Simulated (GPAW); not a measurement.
# Angle-resolved view of monolayer Bi2Se3, part 2 of 3

Wanted: the bands by layer, the work function or ionisation potential, and valence spectra of monolayer Bi2Se3. Spin–orbit coupling is left out of the bands unless a step names it.

GPAW 26.7.0; DFT, PBEsol, PAW datasets of GPAW, plane waves, scalar-relativistic.

So far: The starting structure; The crystal that the slab is cut from.

## (3) Relaxing the atoms

System of this step: Bi2Se3. The cell holds 5 atoms: 3 Se and 2 Bi. Cell: a = 4.143 Å, b = 4.143 Å, c = 21.966 Å, α = 90.0°, β = 90.0°, γ = 120.0°. It derives from Bi2Se3. How the cell was made: sheets cut from a layered crystal; 1 sheet. Regions: L1, 1 atom (1 Se); L2, 1 atom (1 Bi); L3, 1 atom (1 Se); rest, 2 atoms (1 Bi and 1 Se). Vacuum lies along c.

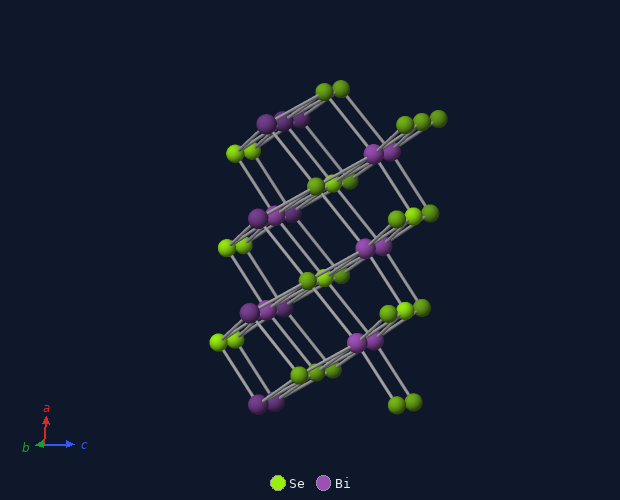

The cell of this step (selenium green, bismuth purple). 2×1×1 cells are drawn. Some periodic images of atoms are drawn too.

Levels and vacuum steps follow bond lengths, so the atoms are relaxed first.

run.py

```python
import json
import numpy as np
from ase import Atoms
from ase.parallel import paropen
from gpaw import GPAW, PW, FermiDirac, Mixer, MixerDif, setup_paths
from ase.constraints import FixAtoms
from ase.optimize import BFGS

setup_paths.insert(0, '.')
atoms = Atoms(['Se', 'Bi', 'Se', 'Bi', 'Se'],
              cell=[[4.143, 0.0, 0.0], [-2.0715, 3.587943, 0.0], [0.0, 0.0, 21.966184]],
              scaled_positions=[[0.333333, 0.666667, 0.658566], [0.0, 0.0, 0.587952], [0.666667, 0.333333, 0.5], [0.333333, 0.666667, 0.412048], [0.0, 0.0, 0.341434]],
              pbc=(True, True, True))
params = dict(mode=PW(420),
              xc='PBEsol',
              kpts={'size': (6, 6, 1), 'gamma': True},
              occupations=FermiDirac(0.02),
              nbands=-8,
              maxiter=200,
              txt='gs.txt',
              mixer=Mixer(0.05, 8, 80))
atoms.calc = calc = GPAW(**params)
opt = BFGS(atoms, trajectory='relax.traj', logfile='relax.log')
done = opt.run(fmax=0.03, steps=45)
atoms.get_potential_energy()
ef = calc.get_fermi_level()
nk, ns = len(calc.get_ibz_k_points()), calc.get_number_of_spins()
out = dict(free=atoms.get_potential_energy(force_consistent=True), ef=ef, nel=calc.get_number_of_electrons(), cell=atoms.cell[:], frac=atoms.get_scaled_positions(wrap=False),
           eig=[[calc.get_eigenvalues(k, s) for k in range(nk)] for s in range(ns)], forces=atoms.get_forces(apply_constraint=False), done=bool(done))
out['v'] = calc.get_electrostatic_potential().mean(axis=(0, 1))
with paropen('out.json', 'w') as f:
    json.dump(out, f, default=lambda a: a.tolist())
```

The run is started by

```sh
> gpaw-setup -f PBEsol Se > setup.log
> gpaw-setup -f PBEsol Bi > setup.log
> OMP_NUM_THREADS=1 mpirun -n 4 gpaw python run.py > run.log
```

Numbers of over 12 decimals in the logs are rounded to 6 here.

The log of the run:

```text
__  _  _
 | _ |_)|_||  |
 |__||  | ||/\| - 26.7.0

units:  Angstrom and eV
cores:  4
OpenMP: True

Versions:

Paths:

Git-hashes:

OMP_NUM_THREADS: 1

Environment variables:
  GPAW_CPUPY:          False
  GPAW_DEBUG:          False
  GPAW_MPI_BACKEND:    cgpaw
  GPAW_MPI_OPTIONS:    None
  GPAW_NO_C_EXTENSION: False
  GPAW_NO_GPU_MPI:     False
  GPAW_TRACE:          False
  GPAW_USE_GPUS:       False

Input parameters:
  mode=PW(ecut=420.0),
  kpts=MonkhorstPack(size=(6, 6, 1), gamma=True),
  maxiter=200,
  mixer=Pulay(name='pulay', nmaxold=8, beta=0.05, weight=80, sigma=0.015, g_ss=None),
  nbands=-8,
  occupations=Occupations(name='fermi-dirac', width=0.02, fixmagmom=False),
  xc=XC(name='PBEsol')

Diagonalizing LCAO Hamiltonian
Converting LCAO to pw mode

         Se

       Bi

             Se
         Bi

       Se

Atoms  # Å, Bohr magnetons
|   | symbol |         x |        y |         z |    initial magnetic moments |
|---|--------|-----------|----------|-----------|-----------------------------|
| 0 |     Se | -0.000002 | 2.391963 | 14.466182 | ( 0.0000,  0.0000,  0.0000) |
| 1 |     Bi |  0.000000 | 0.000000 | 12.915062 | ( 0.0000,  0.0000,  0.0000) |
| 2 |     Se |  2.071502 | 1.195980 | 10.983092 | ( 0.0000,  0.0000,  0.0000) |
| 3 |     Bi | -0.000002 | 2.391963 |  9.051122 | ( 0.0000,  0.0000,  0.0000) |
| 4 |     Se |  0.000000 | 0.000000 |  7.500002 | ( 0.0000,  0.0000,  0.0000) |

Unit cell  # Å
| periodic |         x |        y |         z |   lengths |     angles |
|----------|-----------|----------|-----------|-----------|------------|
|      yes |  4.143000 | 0.000000 |  0.000000 |  4.143000 |  90.000000 |
|      yes | -2.071500 | 3.587943 |  0.000000 |  4.143000 |  90.000000 |
|      yes |  0.000000 | 0.000000 | 21.966184 | 21.966184 | 120.000002 |

Number of symmetries: 1
Symmetry operations  # r_c * U_cc + t_c -> r_c
|   | kind |            matrix            |
|---|------|------------------------------|
| 0 |  E   |  1, 0, 0,  0, 1, 0,  0, 0, 1 |

BZ-sampling:
  Number of BZ points: 36
  Number of IBZ points: 20

  Monkhorst-Pack size: [6, 6, 1]
  Monkhorst-Pack shift: [0.083333, 0.083333, 0.0]

K-points  # in reciprocal-cell coordinates
|     |                                coordinates |     weight |
|-----|--------------------------------------------|------------|
|   0 | (  0.00000000,   0.00000000,   0.00000000) | 0.02777778 |
|   1 | (  0.00000000,   0.16666667,   0.00000000) | 0.05555556 |
|   2 | (  0.00000000,   0.33333333,   0.00000000) | 0.05555556 |
|   3 | (  0.00000000,   0.50000000,   0.00000000) | 0.02777778 |
|   4 | (  0.16666667,  -0.33333333,   0.00000000) | 0.05555556 |
|   5 | (  0.16666667,  -0.16666667,   0.00000000) | 0.05555556 |
|   6 | (  0.16666667,   0.00000000,   0.00000000) | 0.05555556 |
|   7 | (  0.16666667,   0.16666667,   0.00000000) | 0.05555556 |
|   8 | (  0.16666667,   0.33333333,   0.00000000) | 0.05555556 |
|   9 | (  0.16666667,   0.50000000,   0.00000000) | 0.05555556 |
| ... |                                            |            |
|  19 | (  0.50000000,   0.50000000,   0.00000000) | 0.02777778 |

Plane wave coefficients: 6402
Cutoff: 420.0 eV

Spin-components: 1 (collinear spins)
Bands:           32
Projectors:      27
Spin-degeneracy: 2
Datatype:        complex128

  Storage: CPU
  Wave functions: 64_399_360 bytes (16_099_840 per core)
  Projectors: 50_312_000 bytes (12_578_000 per core)

Parallelization:
  kpt:    4
  domain: 1
  band:   1

Density:
  Valence electrons: 48.0
  Components: 1
  Grid points: [ 20  20 105]
  Charge: 0.0  # |e|

Potential:
  Grid points: [ 20  20 105]

species:
  Se:
    name:    Selenium
    Z:       34.0
    valence: 6
    core:    28
    charge:  0.0  # [|e|]
    compensation charges:
      type: gauss
      rc: 0.27  # [Å]
      lmax: 2
    cutoffs:
      filter: 1.77  # [Å]
      core: 2.67  # [Å]
    projectors
    | kind |    occ | energy [eV] | rcut [Å] |
    |------|--------|-------------|----------|
    |   4s |  2.000 |     -17.281 |    0.847 |
    |   4p |  4.000 |      -6.511 |    1.005 |
    |    s |        |       9.930 |    0.847 |
    |    p |        |      20.700 |    1.005 |
    |    d |        |       0.000 |    0.847 |

    Using partial waves for Se as LCAO basis

  Bi:
    name:    Bismuth
    Z:       83.0
    valence: 15
    core:    68
    charge:  0.0  # [|e|]
    compensation charges:
      type: gauss
      rc: 0.38  # [Å]
      lmax: 2
    cutoffs:
      filter: 2.23  # [Å]
      core: 2.33  # [Å]
    projectors
    | kind |    occ | energy [eV] | rcut [Å] |
    |------|--------|-------------|----------|
    |   6s |  2.000 |     -14.443 |    1.286 |
    |   6p |  3.000 |      -4.606 |    1.275 |
    |   5d | 10.000 |     -27.097 |    1.349 |
    |    s |        |      12.769 |    1.286 |
    |    p |        |      22.605 |    1.275 |
    |    d |        |       0.114 |    1.349 |

    Using partial waves for Bi as LCAO basis

Reference energy: -1367562.787271  # eV

eigensolver:
  PPCG
  Converge bands: occupied
  niter=2

density mixing:
  Pulay-Mixer
  Linear mixing parameters: 0.05
  Old densities: 8
  Fourier metric: weight=80, sigma=0.015

occupation numbers:
  Fermi-Dirac:
    width: 0.0200  # eV

poisson solver:
  ecut: 3360.0  # eV

xc functional:
  name: PBEsol with 2 nearest neighbor stencil

Initialization done in: 3.641 s

convergence criteria:
- Maximum [total energy] change in last 3 cyles: 0.0005 eV / valence electron
- Maximum integral of absolute [dens]ity change: 0.0001 electrons / valence electron
- Maximum integral of absolute [eigenst]ate change: 4e-08 eV^2 / valence electron
maximum number of iterations: 200

SCF iterations
|iter     |     time |      energy | eigst |  dens |
|---------|----------|-------------|-------|-------|
|iter:   1|       0s |  -24.136826 | -0.43 |       |
|iter:   2|       2s |  -23.923537 | -2.15 | -1.18 |
|iter:   3|       4s |  -23.528617 | -2.49 | -1.24 |
|iter:   4|       6s |  -23.423628 | -2.60 | -1.47 |
|iter:   5|       8s |  -23.417263 | -3.75 | -1.75 |
|iter:   6|      10s |  -23.411052c| -3.25 | -1.76 |
|iter:   7|      13s |  -23.411073c| -4.39 | -2.36 |
|iter:   8|      15s |  -23.409976c| -4.16 | -2.46 |
|iter:   9|      17s |  -23.409939c| -5.45 | -3.16 |
|iter:  10|      19s |  -23.409967c| -6.22 | -3.32 |
|iter:  11|      21s |  -23.410027c| -5.70 | -3.38 |
|iter:  12|      24s |  -23.410034c| -6.47 | -3.85 |
|iter:  13|      26s |  -23.410037c| -7.26 | -3.99 |
|iter:  14|      28s |  -23.410044c| -6.52 | -4.07c|
|iter:  15|      30s |  -23.410045c| -7.52c| -4.61c|

[...]
|iter:   5|      81s |  -23.412542c| -7.70c| -3.84 |
|iter:   6|      83s |  -23.412538c| -7.76c| -3.90 |
|iter:   7|      85s |  -23.412536c| -7.63c| -4.11c|

Converged in 7 steps
SCF loop duration: 13.837 s (1.977 s/step)
Energy contributions relative to reference atoms: (reference = -1367562.787271)

Energy contributions:
  Kinetic:          53.420253
  Coulomb:         -51.849300
  Zero:             -3.135595
  External:          0.000000
  Xc:              -21.847894
  Entropy:          -0.000000
  Spinorbit:         0.000000
  ----------------------------
  Free energy:     -23.412536
  Extrapolated:    -23.412536

dipole moment: (44.518306, -25.703264, -0.002809)  # |e|*Ang

Fermi level: -0.764
Eigenvalues  # (at kpt = [0.000, 0.000, 0.000])
| band index |      eig [eV] | occ [0-2] |
|------------|---------------|-----------|
[...]
|        ... |               |           |
[...]
Gap: 0.833 eV
Transition (v -> c):
  (s=0, k=6, n=23, [0.17, 0.00, 0.00]) -> (s=0, k=0, n=24, [0.00, 0.00, 0.00])
Direct/indirect transitions are different
Direct gap: 1.174 eV
Transition at: (s=0, k=0, n=23, [0.00, 0.00, 0.00])

Forces  # eV/Ang
|        x |        y |        z |
|----------|----------|----------|
[...]
Force computation time: 0.291  # s

         Se

       Bi
             Se

         Bi

       Se

Atoms  # Å, Bohr magnetons
|   | symbol |         x |         y |         z |    initial magnetic moments |
|---|--------|-----------|-----------|-----------|-----------------------------|
| 0 |     Se |  0.000004 |  2.391960 | 14.415566 | ( 0.0000,  0.0000,  0.0000) |
| 1 |     Bi |  0.000001 |  0.000001 | 12.869826 | ( 0.0000,  0.0000,  0.0000) |
| 2 |     Se |  2.071494 |  1.195985 | 10.983052 | ( 0.0000,  0.0000,  0.0000) |
| 3 |     Bi |  0.000002 |  2.391958 |  9.096425 | ( 0.0000,  0.0000,  0.0000) |
| 4 |     Se | -0.000002 | -0.000001 |  7.550535 | ( 0.0000,  0.0000,  0.0000) |

Unit cell  # Å
| periodic |         x |        y |         z |   lengths |     angles |
|----------|-----------|----------|-----------|-----------|------------|
|      yes |  4.143000 | 0.000000 |  0.000000 |  4.143000 |  90.000000 |
|      yes | -2.071500 | 3.587943 |  0.000000 |  4.143000 |  90.000000 |
|      yes |  0.000000 | 0.000000 | 21.966184 | 21.966184 | 120.000002 |

Initialization done in: 0.589 s

convergence criteria:
- Maximum [total energy] change in last 3 cyles: 0.0005 eV / valence electron
- Maximum integral of absolute [dens]ity change: 0.0001 electrons / valence electron
- Maximum integral of absolute [eigenst]ate change: 4e-08 eV^2 / valence electron
maximum number of iterations: 200

SCF iterations
|iter     |     time |      energy | eigst |  dens |
|---------|----------|-------------|-------|-------|
|iter:   1|      88s |  -23.419013c| -2.65 |       |
[...]
|iter:   8|     101s |  -23.411159c| -6.88 | -3.64 |
|iter:   9|     102s |  -23.411158c| -7.84c| -3.94 |
|iter:  10|     104s |  -23.411158c| -7.88c| -4.12c|

Converged in 10 steps
SCF loop duration: 17.275 s (1.727 s/step)
Energy contributions relative to reference atoms: (reference = -1367562.787271)

Energy contributions:
  Kinetic:          55.959026
  Coulomb:         -53.948523
  Zero:             -3.137515
  External:          0.000000
  Xc:              -22.284146
  Entropy:          -0.000000
  Spinorbit:         0.000000
  ----------------------------
  Free energy:     -23.411158
  Extrapolated:    -23.411158

dipole moment: (-3.113174, 0.737730, -0.000021)  # |e|*Ang

Fermi level: -0.794
Eigenvalues  # (at kpt = [0.000, 0.000, 0.000])
| band index |      eig [eV] | occ [0-2] |
|------------|---------------|-----------|
[...]
|        ... |               |           |
[...]
Gap: 0.787 eV
Transition (v -> c):
  (s=0, k=6, n=23, [0.17, 0.00, 0.00]) -> (s=0, k=0, n=24, [0.00, 0.00, 0.00])
Direct/indirect transitions are different
Direct gap: 1.145 eV
Transition at: (s=0, k=0, n=23, [0.00, 0.00, 0.00])

Forces  # eV/Ang
|        x |        y |        z |
|----------|----------|----------|
[...]
|  0.00002 | -0.00002 |  0.00053 |  # Se   2
| -0.00001 |  0.00001 | -0.05877 |  # Bi   3
|  0.00001 | -0.00000 | -0.02541 |  # Se   4

Force computation time: 0.218  # s

         Se

       Bi
             Se

         Bi

       Se

Atoms  # Å, Bohr magnetons
|   | symbol |         x |         y |         z |    initial magnetic moments |
|---|--------|-----------|-----------|-----------|-----------------------------|
| 0 |     Se |  0.000002 |  2.391961 | 14.436694 | ( 0.0000,  0.0000,  0.0000) |
| 1 |     Bi |  0.000000 |  0.000001 | 12.885584 | ( 0.0000,  0.0000,  0.0000) |
| 2 |     Se |  2.071497 |  1.195983 | 10.983075 | ( 0.0000,  0.0000,  0.0000) |
| 3 |     Bi |  0.000001 |  2.391960 |  9.080613 | ( 0.0000,  0.0000,  0.0000) |
| 4 |     Se | -0.000001 | -0.000000 |  7.529448 | ( 0.0000,  0.0000,  0.0000) |

Unit cell  # Å
| periodic |         x |        y |         z |   lengths |     angles |
|----------|-----------|----------|-----------|-----------|------------|
|      yes |  4.143000 | 0.000000 |  0.000000 |  4.143000 |  90.000000 |
|      yes | -2.071500 | 3.587943 |  0.000000 |  4.143000 |  90.000000 |
|      yes |  0.000000 | 0.000000 | 21.966184 | 21.966184 | 120.000002 |

Initialization done in: 0.421 s

convergence criteria:
- Maximum [total energy] change in last 3 cyles: 0.0005 eV / valence electron
- Maximum integral of absolute [dens]ity change: 0.0001 electrons / valence electron
- Maximum integral of absolute [eigenst]ate change: 4e-08 eV^2 / valence electron
maximum number of iterations: 200

SCF iterations
|iter     |     time |      energy | eigst |  dens |
|---------|----------|-------------|-------|-------|
|iter:   1|     105s |  -23.417004c| -2.95 |       |
|iter:   2|     107s |  -23.416106c| -4.53 | -2.72 |
|iter:   3|     110s |  -23.414820c| -5.22 | -2.79 |
|iter:   4|     112s |  -23.413308c| -4.70 | -2.89 |
|iter:   5|     114s |  -23.413258c| -6.24 | -3.22 |
|iter:   6|     116s |  -23.413106c| -5.83 | -3.27 |
|iter:   7|     118s |  -23.413097c| -7.03 | -3.55 |
|iter:   8|     120s |  -23.413092c| -7.12 | -3.72 |
|iter:   9|     122s |  -23.413091c| -7.95c| -4.09c|

Converged in 9 steps
SCF loop duration: 17.566 s (1.952 s/step)
Energy contributions relative to reference atoms: (reference = -1367562.787271)

Energy contributions:
  Kinetic:          54.632097
  Coulomb:         -52.864576
  Zero:             -3.133742
  External:          0.000000
  Xc:              -22.046870
  Entropy:          -0.000000
  Spinorbit:         0.000000
  ----------------------------
  Free energy:     -23.413091
  Extrapolated:    -23.413091

dipole moment: (-3.113296, 0.739401, 0.003242)  # |e|*Ang

Fermi level: -0.782
Eigenvalues  # (at kpt = [0.000, 0.000, 0.000])
| band index |      eig [eV] | occ [0-2] |
|------------|---------------|-----------|
[...]
|        ... |               |           |
[...]
|         24 |        -0.388 |     0.000 |
|         25 |         0.947 |     0.000 |
|         26 |         0.947 |     0.000 |
|         27 |         1.449 |     0.000 |
|         28 |         2.012 |     0.000 |
|         29 |         2.012 |     0.000 |
|         30 |         4.339 |     0.000 |
|         31 |         4.513 |     0.000 |

Gap: 0.813 eV
Transition (v -> c):
  (s=0, k=6, n=23, [0.17, 0.00, 0.00]) -> (s=0, k=0, n=24, [0.00, 0.00, 0.00])
Direct/indirect transitions are different
Direct gap: 1.164 eV
Transition at: (s=0, k=0, n=23, [0.00, 0.00, 0.00])

Forces  # eV/Ang
|        x |        y |        z |
|----------|----------|----------|
| -0.00001 |  0.00001 |  0.02093 |  # Se   0
|  0.00000 | -0.00000 |  0.02411 |  # Bi   1
|  0.00001 | -0.00001 |  0.00014 |  # Se   2
| -0.00000 |  0.00000 | -0.02491 |  # Bi   3
|  0.00000 | -0.00000 | -0.02055 |  # Se   4

Force computation time: 0.281  # s
```

Run time: 2.2 min. Hardware: 4 MPI ranks of AMD EPYC 7R43, shared host; 8.7 min of CPU time.

Step by step:

```tsv
step	energy less that of the first step (eV)	largest force (eV/Å)
1	0.0000	0.1053
2	-0.0003	0.0817
3	-0.0012	0.0567
4	-0.0017	0.0624
5	-0.0020	0.0569
6	-0.0025	0.0695
7	-0.0011	0.0588
8	-0.0030	0.0249
```

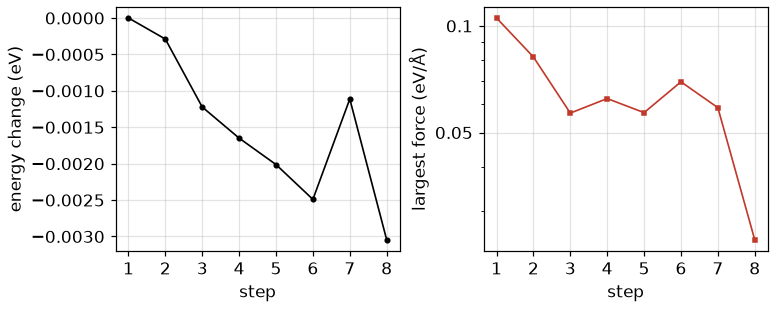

Energy and largest force along the relaxation.

The atoms that moved most (Å):

```tsv
atom	dx	dy	dz	length
Bi4	0.000	0.000	0.029	0.029
Se1	0.000	0.000	-0.029	0.029
Bi2	0.000	0.000	-0.029	0.029
Se5	0.000	0.000	0.029	0.029
```

The relaxed structure:

```cif
data_structure
_symmetry_space_group_name_H-M 'P 1'
_symmetry_Int_Tables_number 1
_cell_length_a 4.1430
_cell_length_b 4.1430
_cell_length_c 21.9662
_cell_angle_alpha 90.000
_cell_angle_beta 90.000
_cell_angle_gamma 120.000
_cell_volume 326.52
loop_
_atom_site_label
_atom_site_type_symbol
_atom_site_fract_x
_atom_site_fract_y
_atom_site_fract_z
_atom_site_occupancy
Se1 Se 0.33333 0.66667 0.65722 1
Bi2 Bi 0.00000 0.00000 0.58661 1
Se3 Se 0.66667 0.33333 0.50000 1
Bi4 Bi 0.33333 0.66667 0.41339 1
Se5 Se 0.00000 0.00000 0.34277 1
```

This step gave:

```
free energy                                                         : -23.41 eV
Fermi energy                                                        : -0.7821 eV
gap on the k-mesh                                                   : 0.8130 eV
ionisation potential, upper face                                    : 6.045 eV
upper vacuum level less the lowest empty level (Kohn–Sham affinity) : 5.232 eV
ionisation potential, lower face                                    : 6.045 eV
```

The relaxation ends 0.6 meV an atom lower, with a reported largest force of 0.025 eV/Å.

[end of part 2 of 3]

[Logs are printed without paths, hosts, clocks, repeated set-up lines and the standing remarks that a program may print on its own settings, such as how far it seeks lower states.]

[Hosts, paths, dates, database ids (printed as entryN), source tags and the programs' standing remarks are cut or masked in the printed files.]

[Maps of the electrostatic potential energy from the unnamed code leave out the sawtooth potential of an applied field or a dipole correction, so their vacuum need not be flat; work functions include it.]
